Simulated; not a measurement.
# BaSi₂: Eliashberg function

BaSi₂ (space group P3̄m1, No. 164), a = 4.045 Å and c = 5.192 Å. Computed with PBEsol: phonons by linear response on 3 × 3 × 2 wavevectors.

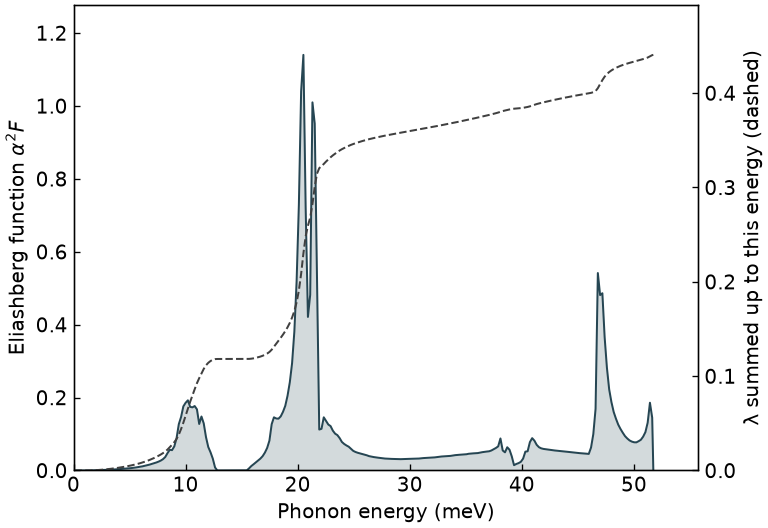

α²F counts the phonons at each energy, weighted by how strongly they scatter electrons at the Fermi level; λ is twice the integral of α²F(ω)/ω. The dashed line ends at λ = 0.44. Half of it comes from phonons under 20.4 meV. The logarithmic mean of the phonon energies, weighted by the coupling, is 19.1 meV. With μ* = 0.1 for the Coulomb repulsion the Allen–Dynes formula turns these numbers into a superconducting transition near 2 K, an estimate that depends strongly on λ and μ*.

Run time: 6.3 min on 16 threads of Arm Neoverse V1, shared host (DFPT phonons and electron-phonon coupling, PBEsol, BaSi2, 3 atoms, k-mesh 12×12×8, cutoff 585 eV, q-mesh 3×3×2).
